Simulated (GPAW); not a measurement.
# Monolayer ZrS₃ as photoemission might map it

A single sheet of ZrS₃, cut from the crystal (space group P2₁/m), with relaxed atoms (a = 5.068 Å and b = 3.588 Å in the plane). On the left, the states along lines of the zone; on the right, cuts at fixed wave vector, each scaled to its own maximum. Computed with PBEsol in GPAW (a plane-wave cutoff of 420 eV and 6 × 8 × 1 k-points). Zero is the highest filled state on the path.

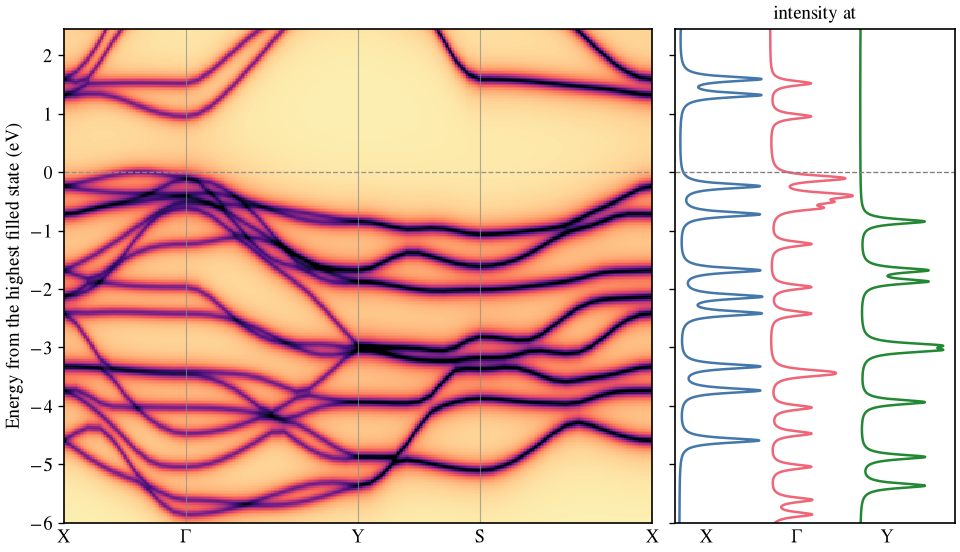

## Read from the plot

1. At which energies does the curve at Y peak, counting down from zero?
2. Is this a metal or does it have a gap?

## Answers

1. At −0.84, −1.68, −1.87 and −2.97 eV (and deeper ones).
2. The highest filled state on the path lies between Γ and X, about 40 % of the way from Γ, the lowest empty one at Γ: an indirect gap of 0.95 eV, with 1.03 eV for the smallest vertical step, between Γ and X, about 10 % of the way from Γ. The two differ so little that spin–orbit coupling, another lattice constant or another functional could make the gap direct.

For this picture levels are drawn 100 meV wide (full width at half height), and joined by number between the computed points, so a crossing can look like a narrow gap; dark means much weight. Intensities here are pure spectral weight; light polarisation and matrix elements would change them. Photoemission itself sees only the part below zero. Gaps from this functional are too small as a rule. Spin–orbit coupling is left out.

Cost of the run (GPAW, SCF and bands, PBEsol, ZrS3, 8 atoms, k-mesh 6×8×1, cutoff 420 eV): 5.5 min of wall time on 4 MPI ranks of Intel Xeon 6975P-C (Granite Rapids), shared host.
